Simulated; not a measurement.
# 7Li NMR of paramagnetic LiMnPO4

How far does Mn shift the 7Li, 31P and 17O resonances of LiMnPO4 at 320 K?

Calculated with an electronic-structure code; DFT, PBEsol+U, plane-wave PAW, default files (PAW set soft_2), collinear spin, scalar-relativistic.

## (1) Starting point

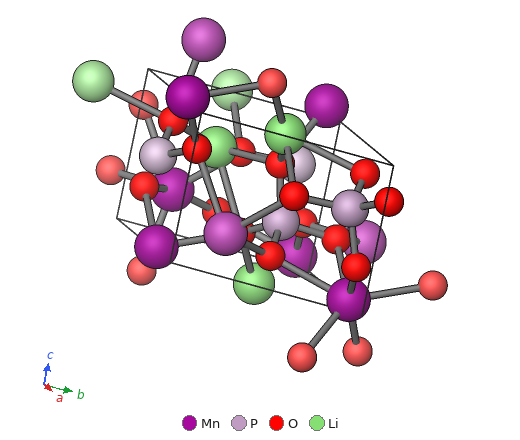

The cell as given, slightly off an axis (manganese purple, phosphorus pink, oxygen red, lithium green). Some periodic images of atoms are drawn too.

The cell is a computed entry of the Materials Project; it need not be the form that is stable at ambient conditions. The atoms were relaxed beforehand at this level of theory at fixed cell, with all moments parallel.

## (2) Saturated spin state

The hyperfine field is read from the state with all Mn moments parallel, which stands for the saturated paramagnet. A Hubbard U holds the open shell closer to the ion than the plain functional does, which changes how much spin reaches the ligands.

Input file input.yaml:

```yaml
crystal:
  lattice:
    - [0.0, 5.657554, 4.73549]
    - [2.882124, 0.0, 4.73549]
    - [2.882124, 5.657554, 0.0]
  atoms:
    - { symbol: Mn, position: [0.1863206882, 0.1863206882, 0.3136793118], spin: 5.0 }
    - { symbol: Mn, position: [0.9363206882, 0.9363206882, 0.0636793118], spin: 5.0 }
    - { symbol: P, position: [0.6204128161, 0.6204128161, 0.3795871839] }
    - { symbol: P, position: [0.8704128161, 0.8704128161, 0.6295871839] }
    - { symbol: O, position: [0.4360896659, 0.613269996, 0.7111621593] }
    - { symbol: O, position: [0.9478544108, 0.5029605004, 0.2062853881] }
    - { symbol: O, position: [0.5388378407, 0.0105218212, 0.8139103341] }
    - { symbol: O, position: [0.0437146119, 0.9071002994, 0.3021455892] }
    - { symbol: O, position: [0.5029605004, 0.9478544108, 0.3428997006] }
    - { symbol: O, position: [0.613269996, 0.4360896659, 0.2394781788] }
    - { symbol: O, position: [0.0105218212, 0.5388378407, 0.636730004] }
    - { symbol: O, position: [0.9071002994, 0.0437146119, 0.7470394996] }
    - { symbol: Li, position: [0.5681569225, 0.5681569225, 0.9318430775] }
    - { symbol: Li, position: [0.3181569225, 0.3181569225, 0.6818430775] }
magnetization:
  spin_polarized: true
kpoints:
  mp_grid: { grid: [5, 5, 5] }
scf:
  lower_state_search: "off"
  occupations: { method: fermi_dirac, width: 0.02 }
hamiltonian:
  xc: pbesol
  hubbard: [{ species: Mn, l: d, u_eff: 3.9 }]
output:
  efg:
    contact_densities: true
    quadrupole_moments_barn: { Mn: 0.33, O: -0.02558, Li: -0.0401 }
  forces: false
  write_density: true
  write_potential: true
  elf: true
  volumetric_format: npy
```

Command:

```
$ dft run input.yaml --threads 4 --pin off --max-ram 8192MiB --backend cpu --events-out ev --progress --plain --runs-dir out
```

Numbers of over 12 decimals in the logs are rounded to 6 here.

What it wrote:

```text
[a pick of lines, long numbers rounded; other set-up, energy and force rows are left out]
Functional definition: PBEsol
Crystal: 14 atoms, lattice volume = 154.432 Å³
Basis set: ecut = 420 eV, 3033 PW (Γ)
Symmetry: 4 space group operations
Magnetic group: BNS 43.224 (UNI 322), of the structure as read, at distance tolerance 5.4e-5 Å
k-points: 27 of 125 (time reversal used)
Functional: x = pbesol(κ = 0.804, μ = 0.123457), c = pbesol(β = 0.046)
SCF iter   1: F=—  HF=-14131.081664 eV  |F-HF|=—  |Δ(HF+E_count)|=         —  Δρ=1.98e-1 (↑8.65e-2 ↓1.98e-1)  dr2=1.39e2  dr2_m=5.21e0  M=7.547 μB ∫|m|=7.576 μB  β_m=0.30  ethr=3.10e-3  ⟨swp⟩=7.0  Hψ=15767  notcnv=0  defer=63
preconditioner: auto → Kerker (q_TF=auto, 2.512 Å⁻¹)  [metal: Δε(μ)=0.002 eV  Ē_g=14.150 eV  σ=0.020 eV  W_gap=0.02  n_scr=40 (ndim 8)  ℏωp=25.7 eV  f_vac=0.000  D(μ)=20.32/eV (n_scr^D=302)]
SCF iter   2: F=—  HF=-14120.137744 eV  |F-HF|=—  |Δ(HF+E_count)|=    1.09e1  Δρ=3.81e-2 (↑3.81e-2 ↓3.66e-2)  dr2=8.87e0  dr2_m=8.57e-2  M=10.000 μB ∫|m|=10.000 μB  β_m=0.30  ethr=3.10e-3  ⟨swp⟩=4.0  Hψ=8564  notcnv=0  defer=571
preconditioner: auto → Resta (q_TF=auto, 2.512 Å⁻¹)  ε∞=4.0  [insulator: Δε(μ)=3.672 eV  Ē_g=14.802 eV  σ=0.020 eV  W_gap=1.00  n_scr=40 (ndim 8)  ℏωp=25.7 eV  f_vac=0.000  D(μ)=0.00/eV (n_scr^D=0)  ε∞_Penn≈4.0]
SCF iter   3: F=—  HF=-14118.380733 eV  |F-HF|=—  |Δ(HF+E_count)|=    1.76e0  Δρ=2.24e-2 (↑2.24e-2 ↓2.05e-2)  dr2=2.97e0  dr2_m=5.04e-2  M=10.000 μB ∫|m|=10.001 μB  β_m=0.30  ethr=3.10e-3  ⟨swp⟩=2.2  Hψ=5939  notcnv=0  defer=578
SCF iter   4: F=—  HF=-14117.993354 eV  |F-HF|=—  |Δ(HF+E_count)|=   3.87e-1  Δρ=1.57e-2 (↑1.57e-2 ↓1.47e-2)  dr2=1.31e0  dr2_m=2.50e-2  M=10.000 μB ∫|m|=10.002 μB  β_m=0.58  ethr=3.10e-3  ⟨swp⟩=2.4  Hψ=4575  notcnv=0  defer=580
SCF iter   5: F=—  HF=-14117.912723 eV  |F-HF|=—  |Δ(HF+E_count)|=   8.06e-2  Δρ=4.21e-3 (↑4.08e-3 ↓4.21e-3)  dr2=8.24e-2  dr2_m=1.39e-3  M=10.000 μB ∫|m|=10.007 μB  β_m=0.66  ethr=1.40e-3  ⟨swp⟩=4.0  Hψ=6096  notcnv=0  defer=580
SCF iter   6: F=—  HF=-14117.939831 eV  |F-HF|=—  |Δ(HF+E_count)|=   2.71e-2  Δρ=1.44e-3 (↑1.44e-3 ↓1.19e-3)  dr2=8.60e-3  dr2_m=2.13e-4  M=10.000 μB ∫|m|=10.008 μB  β_m=0.79  ethr=8.77e-5  ⟨swp⟩=3.2  Hψ=5896  notcnv=0  defer=585
SCF iter   7: F=—  HF=-14117.943486 eV  |F-HF|=—  |Δ(HF+E_count)|=   3.65e-3  Δρ=4.85e-4 (↑4.85e-4 ↓3.50e-4)  dr2=9.61e-4  dr2_m=2.15e-5  M=10.000 μB ∫|m|=10.008 μB  β_m=0.78  ethr=9.15e-6  ⟨swp⟩=2.6  Hψ=5195  notcnv=0  defer=585
SCF iter   8: F=—  HF=-14117.943986 eV  |F-HF|=—  |Δ(HF+E_count)|=   5.00e-4  Δρ=2.97e-4 (↑2.97e-4 ↓1.98e-4)  dr2=2.84e-4  dr2_m=1.46e-5  M=10.000 μB ∫|m|=10.008 μB  β_m=0.84  ethr=1.02e-6  ⟨swp⟩=2.3  Hψ=6011  notcnv=0  defer=585
SCF iter   9: F=—  HF=-14117.944153 eV  |F-HF|=—  |Δ(HF+E_count)|=   1.67e-4  Δρ=9.44e-5 (↑9.44e-5 ↓8.63e-5)  dr2=4.56e-5  dr2_m=3.23e-7  M=10.000 μB ∫|m|=10.008 μB  β_m=0.81  ethr=3.03e-7  ⟨swp⟩=2.0  Hψ=4838  notcnv=0  defer=585
SCF iter  10: F=—  HF=-14117.944288 eV  |F-HF|=—  |Δ(HF+E_count)|=   1.35e-4  Δρ=5.52e-5 (↑5.52e-5 ↓3.27e-5)  dr2=7.20e-6  dr2_m=7.94e-7  M=10.000 μB ∫|m|=10.008 μB  β_m=0.71  ethr=4.85e-8  ⟨swp⟩=2.0  Hψ=5784  notcnv=0  defer=585
SCF iter  11: F=—  HF=-14117.944290 eV  |F-HF|=—  |Δ(HF+E_count)|=   1.87e-6  Δρ=1.37e-5 (↑1.37e-5 ↓1.04e-5)  dr2=7.57e-7  dr2_m=9.21e-8  M=10.000 μB ∫|m|=10.008 μB  β_m=0.86  ethr=7.66e-9  ⟨swp⟩=2.5  Hψ=5664  notcnv=0  defer=585
SCF iter  12: F=—  HF=-14117.944291 eV  |F-HF|=—  |Δ(HF+E_count)|=   9.76e-7  Δρ=5.35e-6 (↑5.35e-6 ↓3.04e-6)  dr2=1.11e-7  dr2_m=5.36e-9  M=10.000 μB ∫|m|=10.008 μB  β_m=0.93  ethr=8.05e-10  ⟨swp⟩=2.0  Hψ=4591  notcnv=0  defer=585
SCF iter  13: F=-14117.944291 eV  HF=-14117.944291 eV  |F-HF|=9.86e-10  |Δ(HF+E_count)|=   9.44e-8  Δρ=1.38e-6 (↑1.38e-6 ↓9.93e-7)  dr2=7.55e-9  dr2_m=2.08e-10  M=10.000 μB ∫|m|=10.008 μB  ethr=1.06e-10  ⟨swp⟩=14.0  Hψ=16504  notcnv=0
SCF 1 converged in 13 iterations: F = -14117.944291 eV  dr2 = 7.55e-9
SCF converged after 13 iterations
Magnetization: 10.0000 μB (52.0000 up, 42.0000 down)
Absolute magnetization: 10.0087 μB (∫|ρ↑−ρ↓|, with the PAW one-centre terms)
Per-site moments (μB) at R_I (Å): [(4.147972, 0.858307), (4.147972, 0.858307), (0.00568265, 0.637767), (0.00568265, 0.637767), (0.017968, 0.637767), (0.030045, 0.645868), (0.017968, 0.637767), (0.030045, 0.645868), (0.030045, 0.645868), (0.017968, 0.637767), (0.017968, 0.637767), (0.030045, 0.645868), (0.000590621, 0.866091), (0.000590621, 0.866091)]
Free energy (F): -14117.944291 eV
Fermi energy:    8.037505 eV
--- PAW observables at the nuclei: V_zz in 10²¹ V/m², potentials from the cell's mean, atoms counted from 1 ---
  atom   1  Mn V_zz =    -6.639241   η = 0.5677   by run symmetry: allowed   C_q = -52.9769 MHz
            electrostatic potential = -3026.244772 V   contact ρ = 87573.391854 e/Å³   contact ρ_s (e/Å³): all electrons -3.878299, valence +6.078241
  atom   2  Mn V_zz =    -6.639241   η = 0.5677   by run symmetry: allowed   C_q = -52.9769 MHz
            electrostatic potential = -3026.244772 V   contact ρ = 87573.391854 e/Å³   contact ρ_s (e/Å³): all electrons -3.878299, valence +6.078241
  atom   3  P  V_zz =    +1.670725   η = 0.3182   by run symmetry: allowed
            electrostatic potential = -1490.205737 V   contact ρ = 15950.509149 e/Å³   contact ρ_s (e/Å³): all electrons +0.284120, valence +0.278981
  atom   4  P  V_zz =    +1.670725   η = 0.3182   by run symmetry: allowed
            electrostatic potential = -1490.205737 V   contact ρ = 15950.509149 e/Å³   contact ρ_s (e/Å³): all electrons +0.284120, valence +0.278981
  atom   5  O  V_zz =    +8.187955   η = 0.4752   by run symmetry: allowed   C_q = -5.0644 MHz
            electrostatic potential = -621.264138 V   contact ρ = 2142.980140 e/Å³   contact ρ_s (e/Å³): all electrons +0.375870, valence +0.402349
  atom   6  O  V_zz =    +7.830895   η = 0.5406   by run symmetry: allowed   C_q = -4.8436 MHz
            electrostatic potential = -620.955321 V   contact ρ = 2142.738068 e/Å³   contact ρ_s (e/Å³): all electrons +0.582124, valence +0.629053
  atom   7  O  V_zz =    +8.187955   η = 0.4752   by run symmetry: allowed   C_q = -5.0644 MHz
            electrostatic potential = -621.264138 V   contact ρ = 2142.980140 e/Å³   contact ρ_s (e/Å³): all electrons +0.375870, valence +0.402349
  atom   8  O  V_zz =    +7.830895   η = 0.5406   by run symmetry: allowed   C_q = -4.8436 MHz
            electrostatic potential = -620.955321 V   contact ρ = 2142.738068 e/Å³   contact ρ_s (e/Å³): all electrons +0.582124, valence +0.629053
  atom   9  O  V_zz =    +7.830895   η = 0.5406   by run symmetry: allowed   C_q = -4.8436 MHz
            electrostatic potential = -620.955321 V   contact ρ = 2142.738068 e/Å³   contact ρ_s (e/Å³): all electrons +0.582124, valence +0.629053
  atom  10  O  V_zz =    +8.187955   η = 0.4752   by run symmetry: allowed   C_q = -5.0644 MHz
            electrostatic potential = -621.264138 V   contact ρ = 2142.980140 e/Å³   contact ρ_s (e/Å³): all electrons +0.375870, valence +0.402349
  atom  11  O  V_zz =    +8.187955   η = 0.4752   by run symmetry: allowed   C_q = -5.0644 MHz
            electrostatic potential = -621.264138 V   contact ρ = 2142.980140 e/Å³   contact ρ_s (e/Å³): all electrons +0.375870, valence +0.402349
  atom  12  O  V_zz =    +7.830895   η = 0.5406   by run symmetry: allowed   C_q = -4.8436 MHz
            electrostatic potential = -620.955321 V   contact ρ = 2142.738068 e/Å³   contact ρ_s (e/Å³): all electrons +0.582124, valence +0.629053
  atom  13  Li V_zz =    -0.212466   η = 0.0159   by run symmetry: allowed   C_q = +0.2060 MHz
            electrostatic potential = -168.752806 V   contact ρ = 92.824870 e/Å³   contact ρ_s (e/Å³): all electrons +0.003257, valence +0.003130
  atom  14  Li V_zz =    -0.212466   η = 0.0159   by run symmetry: allowed   C_q = +0.2060 MHz
            electrostatic potential = -168.752806 V   contact ρ = 92.824870 e/Å³   contact ρ_s (e/Å³): all electrons +0.003257, valence +0.003130
--- Band table (eV; the first three rows and the last of 54) ---
  k-point 0 ↑: bands = ["-73.7919", "-73.7918", "-42.7490", "-42.7478", "-42.6829", "-42.6825", "-42.5852", "-42.5831", "-37.1876", "-37.1868", "-14.8544", "-14.4570", "-12.2629", "-12.1965", "-12.1881", "-11.9696", "-11.9541", "-11.7661", "-2.7216", "-1.9626", "-0.5175", "-0.3328", "-0.2901", "-0.1814", "0.7670", "1.1484", "1.2077", "1.6691", "1.7715", "2.0191", "2.0901", "2.4022", "2.4083", "2.4592", "2.5931", "3.0 [...]
  k-point 1 ↑: bands = ["-73.7919", "-73.7919", "-42.7490", "-42.7479", "-42.6828", "-42.6825", "-42.5850", "-42.5832", "-37.1875", "-37.1868", "-14.8063", "-14.4812", "-12.2607", "-12.2396", "-12.1782", "-11.9977", "-11.9367", "-11.7851", "-2.5077", "-1.9796", "-0.4667", "-0.3844", "-0.1730", "-0.0523", "0.6341", "0.9561", "1.2724", "1.5780", "1.7342", "1.8989", "2.0944", "2.3200", "2.4414", "2.6429", "2.7615", "2.9 [...]
  k-point 2 ↑: bands = ["-73.7919", "-73.7919", "-42.7488", "-42.7480", "-42.6828", "-42.6826", "-42.5847", "-42.5835", "-37.1873", "-37.1869", "-14.7110", "-14.5326", "-12.3492", "-12.2250", "-12.1770", "-12.0418", "-11.8955", "-11.8103", "-2.1595", "-1.9695", "-0.4101", "-0.2966", "0.0546", "0.1314", "0.3431", "0.6554", "1.3607", "1.5142", "1.5913", "1.7592", "2.0759", "2.1915", "2.5028", "2.6809", "2.8382", "2.963 [...]
  k-point 26 ↓: bands = ["-68.7819", "-68.7819", "-37.8385", "-37.8383", "-37.7587", "-37.7587", "-37.6460", "-37.6457", "-37.1862", "-37.1862", "-14.5454", "-14.5270", "-12.2598", "-12.2368", "-12.0117", "-11.9704", "-11.7983", "-11.7820", "-1.7517", "-1.6060", "-0.0313", "0.0375", "0.4014", "0.5748", "0.7831", "0.8797", "1.9621", "2.0841", "2.6212", "2.7008", "2.7327", "2.8550", "3.2943", "3.3413", "3.5589", "3.665 [...]
Occupation matrices written to <dir>
```

It took 12 s on 4 threads of Intel Xeon 6975P-C (Granite Rapids), shared host; peak memory 0.92 GiB.

The cell holds 10.00 μB on 2 Mn, so S = 2.50. The contact field is B = (2μ₀/3) μB ρ_s, 7.769 T for 1 e/Å³, and A_iso = γB/(2πS) sums over all ions. The valence part leaves out the polarisation of the shells that the files keep in the core (H has none; for Li and Na most or all inner electrons count as valence):

| site | atom | atoms in cell | links to Mn | field (T) | valence part (T) | A_iso (MHz) |
| --- | --- | --- | --- | --- | --- | --- |
| Li | 13 | 2 | 4 Mn through links of 82 to 84° (4) and 99 to 102° (4) | 0.0253 | 0.0243 | 0.167 |
| P | 3 | 2 | 5 Mn through links of 98° (2) and 122 to 124° (4) | 2.21 | 2.17 | 15.2 |
| O(1) | 5 | 4 | bonded to 1 Mn at 2.28 Å | 2.92 | 3.13 | -6.74 |
| O(2) | 6 | 4 | bonded to 2 Mn at 2.08 to 2.34 Å | 4.52 | 4.89 | -10.4 |

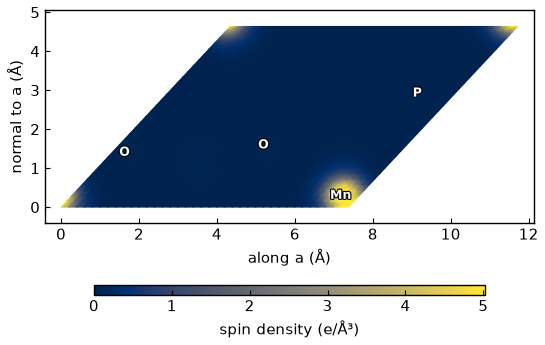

Spin density in the ac plane at fractional y = 0.907, with atoms of Mn and P and O within 0.2 Å of it.

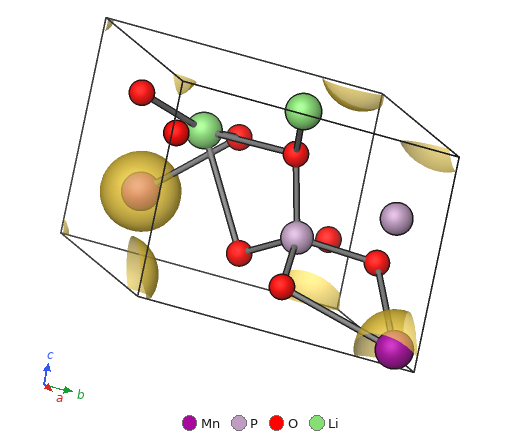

Surface of spin density = 0.61 e/Å³, which holds about 70 % of the integral of its size. Bonds to atoms that aren't drawn are left out.

(Continued in part 2 of 2.)

[Logs are printed without paths, hosts, clocks, repeated set-up lines and the standing remarks that a program may print on its own settings, such as how far it seeks lower states.]

[Hosts, paths, dates, database ids (printed as entryN), source tags and the programs' standing remarks are cut or masked in the printed files.]
